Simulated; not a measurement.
# GaF (triplet): from Hartree-Fock to the top rungs, cc-pVDZ

Aim: climb from Hartree-Fock through coupled cluster for GaF (triplet) at one geometry and basis, and see what each rung misses.

Method: cc-pVDZ, core rule «outside noble gas», up to 15 orbitals frozen; program: unnamed code, Gaussian basis.

Plan: UHF; CCSD(T) on ROHF; CCSD(T) on UHF; BCCD(T) on ROHF; CISD; CCSDT(Q) on ROHF; CCSDT(Q) on UHF.

28 further runs of the same task are left out: 12 for a known fault of the program, 6 that didn't finish, 10 set aside as unsound or not needed.

## 1. What is computed

The geometry is a PBE0/def2-TZVP stationary point (not a proven minimum). No spin-orbit coupling is included. The filled d shell of Ga may be among the frozen orbitals whatever the setting's name suggests; the logs give the count.

2 atoms, charge 0, spin multiplicity 3.

Atoms are counted from 1 here; the program's logs count them from 0.

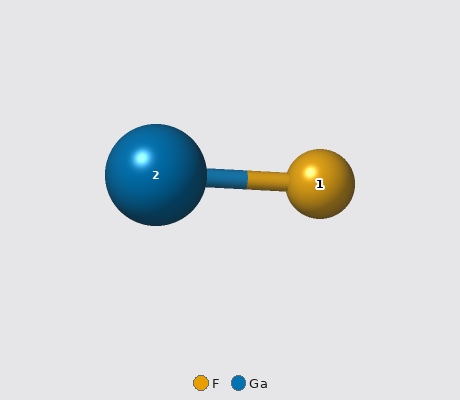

The structure; fluorine amber, gallium blue; atoms are numbered from 1 in the order of the file.

In the tables R marks a restricted open-shell determinant and U an unrestricted one; energies count from the table's Hartree-Fock row.

## 2. UHF

in.yaml reads:

```yaml
crystal:
  periodic: [false, false, false]
  atoms:
    - {symbol: F, position_ang: [0.000000, 0.000000, 0.000000]}
    - {symbol: Ga, position_ang: [0.000000, 0.000000, 1.763700]}
basis:
  gaussian: {orbitals: cc-pVDZ}
magnetization: {spin_polarized: true, initial_magnetization: 2}
hamiltonian: {xc: hf}
output: {orbitals: {seedname: orbitals}}
```

On the command line:

```bash
> dft run in.yaml --threads 1 --pin off --events-out ev --progress --plain --max-ram 2393MiB
```

The log of the run:

```text
Functional definition: HF
  name "HF"
  cite "Fock, Z. Phys. 61, 126 (1930) doi:10.1007/BF01340294"
  parent pbe
  exchange = exact_x
  correlation = 0
458 factors; integrals over basis functions are off by at most 9.0e-4 eV
mean field evaluation 1: about -55036.0186 eV, gradient 1.7e1 eV
mean field evaluation 2: about -55036.0450 eV, gradient 1.7e1 eV
mean field evaluation 4: about -55037.7254 eV, gradient 2.4e0 eV
mean field evaluation 8: about -55037.8685 eV, gradient 2.3e-1 eV
mean field evaluation 16: about -55037.4723 eV, gradient 4.5e0 eV
mean field evaluation 32: about -55037.8700 eV, gradient 2.1e-5 eV
mean field -55037.86997297 eV, -2022.6044154983 hartree, gradient 2.1e-5 eV, S^2 2.004088; 0 other end points of the search recorded, 0 dependent functions left out
reference -55037.86997297 eV, -2022.6044154983 hartree; 21, 19 occupied and 20, 22 virtual orbitals, 458 factors
Total energy: -55037.86997297 eV, -2022.6044154983 hartree
```

Run time: 4 s. Hardware: 1 thread of Intel Xeon at 2.50GHz, shared host.

From the report: ⟨S²⟩ of the determinant 2.004 (pure triplet: 2.00).

## 3. CCSD(T) on ROHF

in.yaml reads:

```yaml
crystal:
  periodic: [false, false, false]
  atoms:
    - {symbol: F, position_ang: [0.000000, 0.000000, 0.000000]}
    - {symbol: Ga, position_ang: [0.000000, 0.000000, 1.763700]}
basis:
  gaussian: {orbitals: cc-pVDZ}
magnetization: {spin_polarized: false, initial_magnetization: 2}
correlation: {method: ccsd_t, electrons: outside_noble_gas}
```

The command is unchanged.

The log of the run:

```text
Functional definition: HF
  name "HF"
  cite "Fock, Z. Phys. 61, 126 (1930) doi:10.1007/BF01340294"
  parent pbe
  exchange = exact_x
  correlation = 0
458 factors; integrals over basis functions are off by at most 9.0e-4 eV
mean field evaluation 1: about -55035.7475 eV, gradient 2.6e1 eV
mean field evaluation 2: about -55035.7654 eV, gradient 2.6e1 eV
mean field evaluation 4: about -55037.7696 eV, gradient 2.1e0 eV
mean field evaluation 8: about -55037.8279 eV, gradient 2.3e-1 eV
mean field evaluation 16: about -55035.7475 eV, gradient 2.6e1 eV
mean field evaluation 32: about -55037.8282 eV, gradient 2.7e-6 eV
mean field evaluation 64: about -55034.1819 eV, gradient 1.6e0 eV
mean field evaluation 96: about -55034.0978 eV, gradient 6.1e0 eV
mean field evaluation 128: about -55034.2108 eV, gradient 3.7e-3 eV
mean field evaluation 160: about -55034.6712 eV, gradient 9.7e-2 eV
mean field evaluation 192: about -55031.5433 eV, gradient 5.1e-4 eV
mean field evaluation 224: about -55034.2105 eV, gradient 1.6e-1 eV
mean field evaluation 256: about -55034.0564 eV, gradient 2.1e-3 eV
mean field -55037.82819944 eV, -2022.6028803494 hartree, gradient 1.1e-6 eV, S^2 2.000000; 9 other end points of the search recorded, 0 dependent functions left out
mean field evaluation 288: about -55037.8700 eV, gradient 3.4e-4 eV
mean field evaluation 320: about -55037.8481 eV, gradient 7.8e-1 eV
determinant -55037.82819944 eV, -2022.6028803494 hartree, with singles and doubles -55043.84290549 eV, -2022.8239167198 hartree
determinant -55034.67139430 eV, -2022.4868699006 hartree, with singles and doubles -55040.98729409 eV, -2022.7189749366 hartree
determinant -55034.21075207 eV, -2022.4699416106 hartree, with singles and doubles -55039.83448539 eV, -2022.6766099983 hartree
determinant -55034.05639668 eV, -2022.4642691546 hartree, with singles and doubles -55039.68299869 eV, -2022.6710429647 hartree
15 core orbitals not correlated, not the lowest: weight in the atoms' cores, before any rotation towards them, 0.957 or more for the frozen orbitals, at most 0.049 for the correlated occupied ones
reference -55037.82819944 eV, -2022.6028803494 hartree; 6, 4 occupied and 20, 22 virtual orbitals, 458 factors
second order -5.89734515 eV of doubles, -0.01225676 eV of singles
cycle   1  -6.01611518 eV  change   -1.4e-3 eV  update   1.2e-3
cycle   2  -6.01632465 eV  change   -2.1e-4 eV  update   8.1e-4
cycle   3  -6.01649970 eV  change   -1.8e-4 eV  update   4.4e-4
cycle   4  -6.01665525 eV  change   -1.6e-4 eV  update   1.1e-4
cycle   5  -6.01678015 eV  change   -1.2e-4 eV  update   3.5e-5
cycle   6  -6.01679595 eV  change   -1.6e-5 eV  update   1.4e-5
cycle   7  -6.01680582 eV  change   -9.9e-6 eV  update   3.9e-6
perturbative correction -0.11810927 eV, -0.0043404357 hartree
Total energy: -55043.96311453 eV, -2022.8283343208 hartree
```

Run time: 32 s. Hardware: 1 thread of Intel Xeon at 2.50GHz, shared host.

From the report: correlation -6.1349 eV; T1 0.026; largest double amplitude 0.04.

## 4. CCSD(T) on UHF

in.yaml, as its differences from that of step 3:

```diff
@@ -7,3 +7,3 @@
   gaussian: {orbitals: cc-pVDZ}
-magnetization: {spin_polarized: false, initial_magnetization: 2}
+magnetization: {spin_polarized: true, initial_magnetization: 2}
 correlation: {method: ccsd_t, electrons: outside_noble_gas}
```

The command is unchanged.

The log of the run:

```text
Functional definition: HF
  name "HF"
  cite "Fock, Z. Phys. 61, 126 (1930) doi:10.1007/BF01340294"
  parent pbe
  exchange = exact_x
  correlation = 0
458 factors; integrals over basis functions are off by at most 9.0e-4 eV
mean field evaluation 1: about -55036.0186 eV, gradient 1.7e1 eV
mean field evaluation 2: about -55036.0450 eV, gradient 1.7e1 eV
mean field evaluation 4: about -55037.7254 eV, gradient 2.4e0 eV
mean field evaluation 8: about -55037.8685 eV, gradient 2.3e-1 eV
mean field evaluation 16: about -55036.0186 eV, gradient 1.7e1 eV
mean field evaluation 32: about -55037.8700 eV, gradient 2.7e-6 eV
mean field evaluation 64: about -55034.3963 eV, gradient 1.5e0 eV
mean field evaluation 96: about -55034.3713 eV, gradient 4.5e0 eV
mean field evaluation 128: about -55034.2373 eV, gradient 7.2e-1 eV
mean field evaluation 160: about -55032.2129 eV, gradient 5.8e-4 eV
mean field evaluation 192: about -55033.4557 eV, gradient 1.3e1 eV
mean field evaluation 224: about -55034.4061 eV, gradient 4.4e-1 eV
mean field evaluation 256: about -55034.2533 eV, gradient 6.8e-3 eV
mean field evaluation 288: about -55037.8543 eV, gradient 4.9e-1 eV
mean field evaluation 320: about -55034.7421 eV, gradient 7.6e-2 eV
mean field evaluation 352: about -55033.8110 eV, gradient 9.3e0 eV
mean field evaluation 384: about -55033.0812 eV, gradient 9.2e0 eV
mean field -55037.86997297 eV, -2022.6044154983 hartree, gradient 4.7e-6 eV, S^2 2.004088; 9 other end points of the search recorded, 0 dependent functions left out
determinant -55037.86997297 eV, -2022.6044154983 hartree, with singles and doubles -55043.86051107 eV, -2022.8245637132 hartree
determinant -55034.74224111 eV, -2022.4894734727 hartree, with singles and doubles -55040.99981761 eV, -2022.7194351674 hartree
determinant -55034.41444998 eV, -2022.4774273710 hartree, with singles and doubles -55039.84128117 eV, -2022.6768597385 hartree
determinant -55034.25331266 eV, -2022.4715056837 hartree, with singles and doubles -55039.68987138 eV, -2022.6712955316 hartree
15 core orbitals not correlated, not the lowest: weight in the atoms' cores, before any rotation towards them, 0.961 or more for the frozen orbitals, at most 0.051 for the correlated occupied ones
reference -55037.86997297 eV, -2022.6044154983 hartree; 6, 4 occupied and 20, 22 virtual orbitals, 458 factors
second order -5.89071082 eV of doubles, -0.00000000 eV of singles
cycle   1  -5.99147550 eV  change   -9.4e-4 eV  update   1.0e-3
cycle   2  -5.99168043 eV  change   -2.0e-4 eV  update   6.7e-4
cycle   3  -5.99166792 eV  change    1.3e-5 eV  update   3.5e-4
cycle   4  -5.99184285 eV  change   -1.7e-4 eV  update   8.6e-5
cycle   5  -5.99190559 eV  change   -6.3e-5 eV  update   2.7e-5
cycle   6  -5.99191219 eV  change   -6.6e-6 eV  update   1.0e-5
perturbative correction -0.11716178 eV, -0.0043056161 hartree
Total energy: -55043.97904694 eV, -2022.8289198260 hartree
```

Run time: 34 s. Hardware: 1 thread of Intel Xeon at 2.50GHz, shared host.

From the report: ⟨S²⟩ of the determinant 2.004 (pure triplet: 2.00); correlation -6.1091 eV; T1 0.022; largest double amplitude 0.04.

## 5. BCCD(T) on ROHF

in.yaml reads:

```yaml
crystal:
  periodic: [false, false, false]
  atoms:
    - {symbol: F, position_ang: [0.000000, 0.000000, 0.000000]}
    - {symbol: Ga, position_ang: [0.000000, 0.000000, 1.763700]}
basis:
  gaussian: {orbitals: cc-pVDZ}
magnetization: {spin_polarized: false, initial_magnetization: 2}
correlation: {method: bccd_t, electrons: outside_noble_gas}
```

The command is unchanged.

The log of the run:

```text
Functional definition: HF
  name "HF"
  cite "Fock, Z. Phys. 61, 126 (1930) doi:10.1007/BF01340294"
  parent pbe
  exchange = exact_x
  correlation = 0
458 factors; integrals over basis functions are off by at most 9.0e-4 eV
mean field evaluation 1: about -55035.7475 eV, gradient 2.6e1 eV
mean field evaluation 2: about -55035.7654 eV, gradient 2.6e1 eV
mean field evaluation 4: about -55037.7696 eV, gradient 2.1e0 eV
mean field evaluation 8: about -55037.8279 eV, gradient 2.3e-1 eV
mean field evaluation 16: about -55035.7475 eV, gradient 2.6e1 eV
mean field evaluation 32: about -55037.8282 eV, gradient 2.7e-6 eV
mean field evaluation 64: about -55034.1819 eV, gradient 1.6e0 eV
mean field evaluation 96: about -55034.0978 eV, gradient 6.1e0 eV
mean field evaluation 128: about -55034.2108 eV, gradient 3.7e-3 eV
mean field evaluation 160: about -55034.6712 eV, gradient 9.7e-2 eV
mean field evaluation 192: about -55031.5433 eV, gradient 5.1e-4 eV
mean field evaluation 224: about -55034.2105 eV, gradient 1.6e-1 eV
mean field evaluation 256: about -55034.0564 eV, gradient 2.1e-3 eV
mean field -55037.82819944 eV, -2022.6028803494 hartree, gradient 1.1e-6 eV, S^2 2.000000; 9 other end points of the search recorded, 0 dependent functions left out
mean field evaluation 288: about -55037.8700 eV, gradient 3.4e-4 eV
mean field evaluation 320: about -55037.8481 eV, gradient 7.8e-1 eV
determinant -55037.82819944 eV, -2022.6028803494 hartree, with singles and doubles -55043.84290549 eV, -2022.8239167198 hartree
determinant -55034.67139430 eV, -2022.4868699006 hartree, with singles and doubles -55040.98729409 eV, -2022.7189749366 hartree
determinant -55034.21075207 eV, -2022.4699416106 hartree, with singles and doubles -55039.83448539 eV, -2022.6766099983 hartree
determinant -55034.05639668 eV, -2022.4642691546 hartree, with singles and doubles -55039.68299869 eV, -2022.6710429647 hartree
15 core orbitals not correlated, not the lowest: weight in the atoms' cores, before any rotation towards them, 0.957 or more for the frozen orbitals, at most 0.049 for the correlated occupied ones
reference -55037.82819944 eV, -2022.6028803494 hartree; 6, 4 occupied and 20, 22 virtual orbitals, 458 factors
second order -5.89734515 eV of doubles, -0.01225676 eV of singles
cycle   1  -5.98546474 eV  change    2.9e-2 eV  update   1.5e-2
cycle   2  -5.98805736 eV  change   -2.6e-3 eV  update   5.0e-3
cycle   3  -5.99102869 eV  change   -3.0e-3 eV  update   2.0e-3
cycle   4  -5.98902578 eV  change    2.0e-3 eV  update   7.7e-4
cycle   5  -5.98910020 eV  change   -7.4e-5 eV  update   4.4e-4
cycle   6  -5.98933910 eV  change   -2.4e-4 eV  update   2.0e-4
cycle   7  -5.98931563 eV  change    2.3e-5 eV  update   9.9e-5
cycle   8  -5.98928248 eV  change    3.3e-5 eV  update   3.1e-5
cycle   9  -5.98928188 eV  change    6.1e-7 eV  update   9.2e-6
perturbative correction -0.14823416 eV, -0.0054475049 hartree
Total energy: -55043.96571547 eV, -2022.8284299035 hartree
```

Wall time 33 s (1 thread of Intel Xeon at 2.50GHz, shared host).

From the report: correlation -6.1375 eV; largest double amplitude 0.04.

[end of part 1 of 2]
